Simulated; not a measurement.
## Energy of BN along a strain of the cell

System: BN (Cm, 2 atoms in the cell).
Method: DFT LDA+D3(BJ), scalar-relativistic, plane waves, PAW, PAW set soft_1, no spin polarisation.

The 6 runs differ only in the geometry, by a strain of the cell at fixed fractional positions. Against run 3, the strain is εxx = 0.03 η, εxy = 0.02 η, εxz = η, εyy = 0.01 η, εyz = 0.58 η and εzz = 0.04 η. The structure derives from a Materials Project entry.

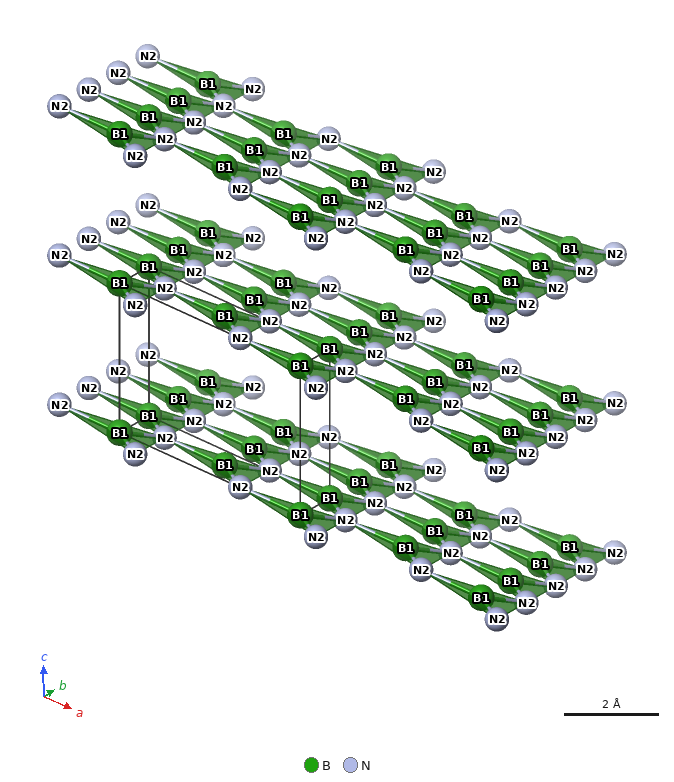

Figure 1. The structure of run 3 (polyhedral view of the cell 2 times as large as that of the calculation, set on its symmetry axes, repeated 2 × 3 × 2, seen slightly off an axis; polyhedra are completed across the faces of the cell; atoms are numbered from 1 in the order of the input).

**Input of run 3**
```yaml
crystal:
  lattice:
    - [1.1462821929, 0.6618063326, 2.9289180295]
    - [-1.3355425625, 0.6618063326, 3.0076907279]
    - [-0.0946301848, -1.4875169533, 3.0076907279]
  atoms:
    - { symbol: B, position: [3.6911e-05, 3.6911e-05, 3.6911e-05] }
    - { symbol: "N", position: [0.332396089, 0.332396089, 0.332396089] }
basis:
  ecutwfc: 520.0
kpoints:
  mp_grid: { grid: [12, 12, 12] }
hamiltonian:
  xc: lda
  pseudopotentials: { kind: paw, paw: { folder: soft_1 } }
  dispersion: d3bj
scf:
  occupations: { method: gaussian, width: 0.05 }
output:
  forces: true
  stress: true
  eigenvalues: true
```

Command:
```bash
dft run input.yaml --threads 1 --pin off --max-ram 2048MiB --backend cpu --events-out ev --progress --plain --runs-dir out
```

Lattice vectors (Å) and fractional positions of run 3:
```
   1.146282    0.661806    2.928918
  -1.335543    0.661806    3.007691
  -0.094630   -1.487517    3.007691
B   0.000037  0.000037  0.000037
N   0.332396  0.332396  0.332396
```

Run 5 differs from it as follows:
```diff
-    - [1.1462821929, 0.6618063326, 2.9289180295]
-    - [-1.3355425625, 0.6618063326, 3.0076907279]
-    - [-0.0946301848, -1.4875169533, 3.0076907279]
+    - [1.4303018472, 0.8257851565, 3.0865350705]
+    - [-1.0515229082, 0.8257851565, 2.9288822075]
+    - [0.1893894695, -1.3235381294, 2.9288822075]
```

**Results, with one run withheld**

| run | strain parameter η (%) | free energy per atom, from the lowest run given (meV) | pressure (GPa) | gap on the mesh (eV) |
| --- | --- | --- | --- | --- |
| 1 | −6.3608 | 22.06 | −1.37 | 2.54 |
| 2 | −3.1826 | 7.80 | −0.64 | 3.01 |
| 3 | 0.0000 | 0.57 | −0.16 | 3.41 |
| 4 | 6.3565 | 0.00 | −0.18 | 3.22 |
| 5 | 9.5391 | ? | ? | ? |
| 6 | 12.7173 | 7.48 | −1.85 | 2.52 |

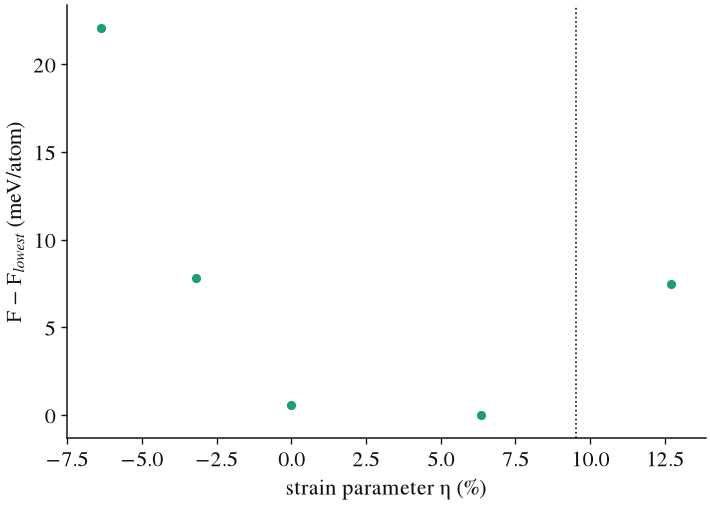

Figure 2. Free energy per atom of the runs given; the dotted line marks run 5.

Estimate the energy of run 5 from the others.

A cubic polynomial in the coordinate, fitted to the 5 runs given, misses them by at most 0.05 meV per atom. With x = η − 1.9061, it reads F = −1.2394 − 0.49148 x + 0.21139 x² − 0.0084503 x³ (meV per atom). At run 5 it gives 3.57 meV per atom, and the run itself gives 3.34. The fit has its minimum at η = 3.1634 %. The gap on the mesh lies between 2.52 eV (run 6) and 3.41 eV (run 3); run 5 has 2.81 eV. These are gaps of this functional on this mesh, which can miss the band edges; they aren't the measured gap.

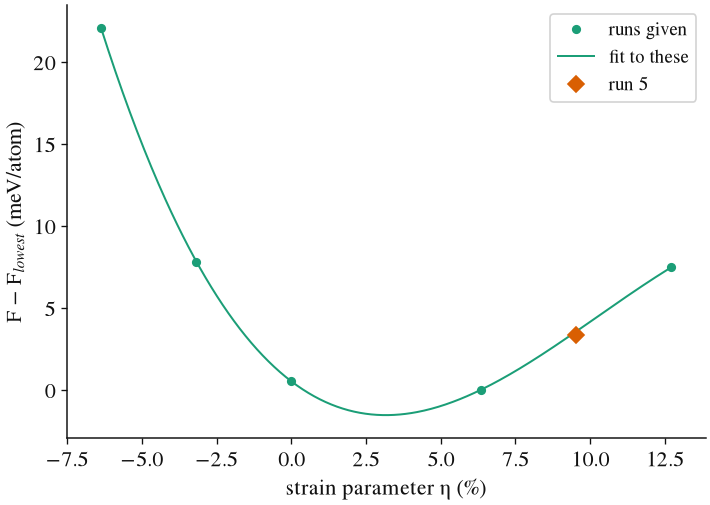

Figure 3. The fit and the withheld run.

**Output, shortened to warnings, some set-up lines, iterations and results (run 5)**
```
Warning: [file] the record states the generating functional pbe (its physics header spells it `PBE`), which answers neither for hamiltonian.xc's functional nor for the lda family's — results may be inconsistent (PPs are generated against a specific XC)
Warning: [file] the record states the generating functional pbe (its physics header spells it `PBE`), which answers neither for hamiltonian.xc's functional nor for the lda family's — results may be inconsistent (PPs are generated against a specific XC)
Warning: the engine holds no damping parameters fitted to this dispersion correction and functional, so the run takes those fitted to pbe (hamiltonian.dispersion, under Limitations)
Basis set: ecut = 520 eV, 421 PW (Γ)
Symmetry: 2 space group operations
k-points: 476 of 1728 (time reversal used)
Initial density: superposition of atomic densities (chi_scale 0.1, normalization cell, long waves kept (reshape's long-wave potential 0.00 eV rms))
[...]
SCF iter   1: F=—  HF=-528.058390 eV  |F-HF|=—  |Δ(HF+E_count)|=         —  Δρ=1.57e-1  dr2=3.64e0  ethr=3.10e-3  ⟨swp⟩=4.2  Hψ=25522  notcnv=0
SCF iter   2: F=—  HF=-526.812645 eV  |F-HF|=—  |Δ(HF+E_count)|=    1.25e0  Δρ=7.37e-2  dr2=4.66e-1  ethr=3.10e-3  ⟨swp⟩=3.0  Hψ=12579  notcnv=0
SCF iter   3: F=—  HF=-526.675478 eV  |F-HF|=—  |Δ(HF+E_count)|=   1.37e-1  Δρ=2.37e-2  dr2=5.06e-2  ethr=3.10e-3  ⟨swp⟩=2.3  Hψ=8583  notcnv=0
SCF iter   4: F=—  HF=-526.662400 eV  |F-HF|=—  |Δ(HF+E_count)|=   1.31e-2  Δρ=8.99e-3  dr2=7.13e-3  ethr=6.32e-4  ⟨swp⟩=1.5  Hψ=6651  notcnv=0
SCF iter   5: F=—  HF=-526.660525 eV  |F-HF|=—  |Δ(HF+E_count)|=   1.88e-3  Δρ=1.43e-3  dr2=1.74e-4  ethr=8.92e-5  ⟨swp⟩=2.5  Hψ=6721  notcnv=0
SCF iter   6: F=—  HF=-526.660492 eV  |F-HF|=—  |Δ(HF+E_count)|=   3.31e-5  Δρ=1.71e-4  dr2=2.52e-6  ethr=2.17e-6  ⟨swp⟩=1.9  Hψ=5396  notcnv=0
SCF iter   7: F=—  HF=-526.660491 eV  |F-HF|=—  |Δ(HF+E_count)|=   4.06e-7  Δρ=7.39e-6  dr2=5.32e-9  ethr=1.25e-9  ⟨swp⟩=4.0  Hψ=21241  notcnv=0
SCF iter   8: F=-526.660491 eV  HF=-526.660491 eV  |F-HF|=8.64e-12  |Δ(HF+E_count)|=   1.11e-9  Δρ=8.04e-7  dr2=3.61e-11  ethr=6.65e-11  ⟨swp⟩=1.4  Hψ=11658  notcnv=0
SCF 1 converged in 8 iterations: F = -526.660491 eV  dr2 = 3.61e-11
SCF converged after 8 iterations
Free energy (F): -526.660491 eV
Harris-Foulkes:  -526.660491 eV  (|F-HF|=8.64e-12)
Internal energy: -526.660491 eV  (E = F + TS)
E sigma→0 (E₀):  -526.660491 eV
Fermi energy:    7.696182 eV
--- Per-component energies (eV) ---
  E_band       = -9.754849
  E_kinetic    = 182.361317
  E_local      = -278.037870  (includes V_loc(G=0)·N_el)
  E_nonlocal   = 45.279520
  E_hartree    = 89.663367
  E_xc         = -91.305463
  E_vxc        = -113.224004  (∫ρ·V_xc dr)
  E_paw        = -192.113366  (= ΣΔE_a)
  E_vpaw       = -25.460504  (= ΣTr[D̂ρ^β])
  E_aug_tail   = -0.000047  (compensation charges beyond the density's cutoff)
  E_ewald      = -282.304935
  E_disp       = -0.328892  (pairwise vdW)
  E_core_change = 0.125878  (= ΣΔE_core)
  E_smearing   = -0.000000  (= −TS)
  E_closure    = -0.000000  (closes the sum)
  Σ components = -526.660491   (vs F -526.660491, Δ=0.00e0)
--- Forces (eV/Å), atoms counted from 1 ---
  atom   1  B     -0.04790876    -0.02766014    -0.04074498
  atom   2  N      0.04790783     0.02765960     0.04075966
  max |Σ_I F_I| component: 1.47e-5 eV/Å
--- Stress (GPa, compression-positive) ---
       -2.987573      -2.034232      -1.012512
       -2.034232      -0.638644      -0.584574
       -1.012512      -0.584574       1.254799
  P = ⅓ Tr σ = -0.7905 GPa (-7.905 kbar)
```

Notes on the run: the PAW datasets were made with another functional; the dispersion correction has no parameters fitted for this combination and takes those fitted for PBE.

Timing: 6 timed runs behind this (LDA+D3(BJ) single point; inputs of 2 atoms) took 9.7 to 12 s of wall time each (median 11 s), on one thread of AMD EPYC 7R43 (Zen 3). The hosts were shared with other jobs. The program was a development build.
